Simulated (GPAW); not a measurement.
# LiCl (Fm-3m): dielectric function, part 2 of 2

Aim: the dielectric function of LiCl (Fm-3m), with and without local fields.

GPAW 26.7.0; LDA and many-body steps on it, plane waves.

So far. Step 4 (ALDA response): The static value is 3.00. Step 5 (RPA response, local-field cutoff (10×10×10 mesh, 45 …): The static value is 3.35.

### Step 7. RPA response, scissors (10×10×10 mesh, 45 bands, screening to 50 eV, broadening 0.2 eV)

Level of this step: linear response, RPA, on LDA, plane waves, PAW (GPAW).

Input file run.py:

```python
import json
import numpy as np
from gpaw.mpi import world
from gpaw.response.df import DielectricFunction

df = DielectricFunction('full.gpw',
    ecut=50,
    nbands=45,
    eta=0.2,
    frequencies={'type': 'nonlinear', 'domega0': 0.05, 'omega2': 10.0},
    intraband=False,
    eshift=1.0,
    txt='df.txt')
res = {'optical': {}, 'eels': []}
for d in 'x':
    y0, y = df.get_dielectric_function(direction=d, xc='RPA', filename=None)
    res['optical'][d] = [y0.real, y0.imag, y.real, y.imag]
res['w'] = df.get_frequencies()
for q_c in []:
    res['eels'].append(df.get_eels_spectrum(q_c=q_c, xc='RPA', filename=None))

if world.rank == 0:
    with open('result.json', 'w') as f:
        json.dump(res, f, default=lambda x: x.tolist())
```

Run with:

```bash
> mpirun -n 4 gpaw python run.py
```

Numbers of over 12 decimals in the logs are rounded to 6 here.

Log:

```text
Using integrator: PointIntegrator
NonLinearFrequencyDescriptor(from 0.000 to 77.361 eV, 369 points)
Nonperiodic BCs:  [False False False]
Using integrator: PointIntegrator
NonLinearFrequencyDescriptor(from 0.000 to 77.361 eV, 369 points)
Nonperiodic BCs:  [False False False]

Calculating chi0 body with:
    Ground state adapter containing:
    Number of spins: 1
    Number of kpoints: 1000
    Number of irreducible kpoints: 47
    Number of completely occupied states: 4
    Number of partially occupied states: 4
    Occupied states memory: 0.565247 M / cpu

[...]
Ground state adapter containing:
    Number of spins: 1
    Number of kpoints: 1000
    Number of irreducible kpoints: 47
    Number of completely occupied states: 4
    Number of partially occupied states: 4
    Occupied states memory: 0.565247 M / cpu

    Linear response parametrization:
    Number of frequency points: 369
    Planewave cutoff: 50.0
    Number of bands: 45
    Number of planewaves: 27
    Broadening (eta): 0.2
Integrating chi0 head and wings.

Symmetries of q_c:
    Direct symmetries (Uq -> q): 48
    Indirect symmetries (TUq -> q): 0
In total 48 allowed symmetries.

  [... matrices ...]
47 groups of equivalent kpoints. 95.3% reduction.

Integral kind: spectral function wings
```

Wall time 4.6 s (4 MPI ranks of Arm Neoverse V1, shared host); peak memory 0.8 GiB; 18 s of CPU time.

Numbers from this step:

| Item | Value |
| --- | --- |
| ε at zero frequency | 2.692 |
| the same without local fields | 3.128 |

The static value is 2.69.

The ε₂ has structure finer than the step of the table below, so its rows give means over 2.5 eV, whole bins alone (the curve runs from 0 to 39.8 eV). Peaks (eV: height): xx, no local fields 9.80: 6.20, 11.00: 6.94; xx, local fields 9.00: 3.89, 9.80: 4.27, 11.00: 3.37.

RPA, broadening 0.2 eV. Table of ε₂ by photon energy; means over each step:

```
photon energy (eV)  xx, no local fields  xx, local fields
               2.5               0.0237            0.0180
               5.0               0.0877            0.0688
               7.5                 1.95              1.69
              10.0                 5.53              3.41
              12.5                 4.09              3.00
              15.0                 1.11              1.54
              17.5                0.749             0.665
              20.0                0.669             0.562
              22.5                0.294             0.642
              25.0                0.163             0.278
              27.5               0.0835             0.293
              30.0               0.0494             0.237
              32.5               0.0248             0.197
              35.0               0.0263             0.124
              37.5               0.0225            0.0723
```

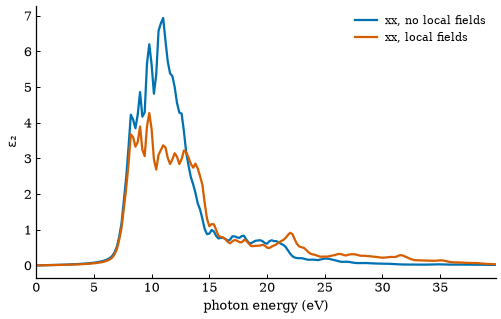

ε₂ against photon energy.

### Step 8. RPA response, no empty band (10×10×10 mesh, 4 bands, screening to 30 eV, broadening 0.2 eV)

Edit run.py of step 7 so:

```diff
@@ -6,4 +6,4 @@
 df = DielectricFunction('full.gpw',
-    ecut=50,
-    nbands=45,
+    ecut=30,
+    nbands=4,
     eta=0.2,
@@ -11,3 +11,2 @@
     intraband=False,
-    eshift=1.0,
     txt='df.txt')
```

Run with:

```bash
> mpirun -n 4 gpaw python run.py
```

Log:

```text
Using integrator: PointIntegrator
NonLinearFrequencyDescriptor(from 0.000 to 13.359 eV, 173 points)
Nonperiodic BCs:  [False False False]
Using integrator: PointIntegrator
NonLinearFrequencyDescriptor(from 0.000 to 13.359 eV, 173 points)
Nonperiodic BCs:  [False False False]

Calculating chi0 body with:
    Ground state adapter containing:
    Number of spins: 1
    Number of kpoints: 1000
    Number of irreducible kpoints: 47
    Number of completely occupied states: 4
    Number of partially occupied states: 4
    Occupied states memory: 0.565247 M / cpu

[...]
Ground state adapter containing:
    Number of spins: 1
    Number of kpoints: 1000
    Number of irreducible kpoints: 47
    Number of completely occupied states: 4
    Number of partially occupied states: 4
    Occupied states memory: 0.565247 M / cpu

    Linear response parametrization:
    Number of frequency points: 173
    Planewave cutoff: 30.0
    Number of bands: 4
    Number of planewaves: 15
    Broadening (eta): 0.2
Integrating chi0 head and wings.

Symmetries of q_c:
    Direct symmetries (Uq -> q): 48
    Indirect symmetries (TUq -> q): 0
In total 48 allowed symmetries.

  [... matrices ...]
47 groups of equivalent kpoints. 95.3% reduction.

Integral kind: spectral function wings
```

It took 3.3 s on 4 MPI ranks; peak memory 0.47 GiB; 13 s of CPU time.

This step gave:

* ε at zero frequency: 1
* the same without local fields: 1

The run ended normally, though the input holds a fault or crude settings.

The fault put into this input: no empty band.

### Step 9. The runs together

Times are wall times on 4 MPI ranks of Arm Neoverse V1, shared host, good to a factor of about two.

```
                                                                                              run  ε(0)  without local fields   time
                                                                                     RPA response  2.85                  3.35   17 s
                                                                                    ALDA response  3.00                  3.35  6.4 s
RPA response, local-field cutoff (10×10×10 mesh, 45 bands, screening to 15 eV, broadening 0.2 eV)  3.35                  3.35  5.9 s
        RPA response, fewer bands (10×10×10 mesh, 6 bands, screening to 50 eV, broadening 0.2 eV)  2.48                  2.62  3.4 s
          RPA response, scissors (10×10×10 mesh, 45 bands, screening to 50 eV, broadening 0.2 eV)  2.69                  3.13  4.6 s
```

### Step 10. What came out

| Quantity | Value |
| --- | --- |
| RPA response | ε(0) 2.85 |
| ALDA response | ε(0) 3.00 |
| RPA response, local-field cutoff (10×10×10 mesh, 45 bands, screening to 15 eV, broadening 0.2 eV) | ε(0) 3.35 |
| RPA response, fewer bands (10×10×10 mesh, 6 bands, screening to 50 eV, broadening 0.2 eV) | ε(0) 2.48 |
| RPA response, scissors (10×10×10 mesh, 45 bands, screening to 50 eV, broadening 0.2 eV) | ε(0) 2.69 |

What this shows: In the optical limit the electronic ε(0) is 2.85, against 3.35 without local fields. ALDA response: ε(0) = 3.00. RPA response, local-field cutoff (10×10×10 mesh, 45 bands, screening to 15 eV, broadening 0.2 eV): ε(0) = 3.35. RPA response, fewer bands (10×10×10 mesh, 6 bands, screening to 50 eV, broadening 0.2 eV): ε(0) = 2.48. RPA response, scissors (10×10×10 mesh, 45 bands, screening to 50 eV, broadening 0.2 eV): ε(0) = 2.69. ε(0) converges slowly with a Γ-centred mesh, and this one is not shown settled. Unless a shift is named, the levels are those of the density functional, and only a kernel with a long-range part can bind an exciton.

[Paths, hosts, dates, memory and timing lines, banners, echoed tables and standing remarks are left out of the program output.]

[Logs are printed without paths, hosts, clocks, repeated set-up lines and the standing remarks that a program may print on its own settings, such as how far it seeks lower states.]

[Runs of the session that timed out or met a known fault of the program may be left out.]

[Hosts, paths, dates, database ids (printed as entryN), source tags and the programs' standing remarks are cut or masked in the printed files.]
